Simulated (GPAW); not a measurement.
```yaml
crystal:
  lattice:
    - [3.19670, 0.00000, 0.00000]
    - [-1.59835, 2.76842, 0.00000]
    - [0.00000, 0.00000, 5.05780]
  atoms:
    - { symbol: Hf, position: [0.66667, 0.33333, 0.75000] }
    - { symbol: Hf, position: [0.33333, 0.66667, 0.25000] }
```

Space group P6₃/mmc.

Level of theory: Kohn-Sham DFT of a periodic cell, OLYP, PAW data sets made by gpaw-setup for the functional in GPAW.

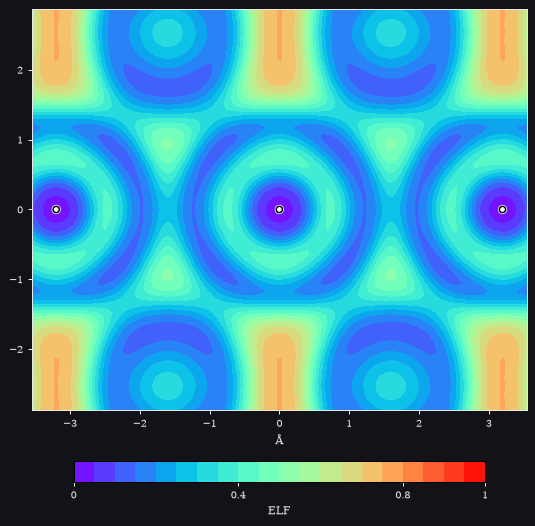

Hf. ELF on the (010) plane of the conventional cell. Circles mark the nuclei in the plane (Hf).

Core electrons are frozen (PAW), and the valence fields are smoothed inside the atomic spheres.

Q: Read the bonding off the picture.

A:
- The plane passes through Hf nuclei.
- Atoms just off the plane (Hf, 0.9 Å away) can leave unmarked features too.
- Hf–Hf (3.20 Å): the ELF is about 0.30 at the midpoint; no shared electron pair shows on this line.
- The ELF has a maximum of about 0.75 in the space between the atoms, on no atom or two-centre bond.

Time and hardware: the GPAW run behind this (2 atoms in its input) took 25 s on one thread of AMD EPYC 9R14 (Zen 4). The host was shared with other jobs, which can slow a run.
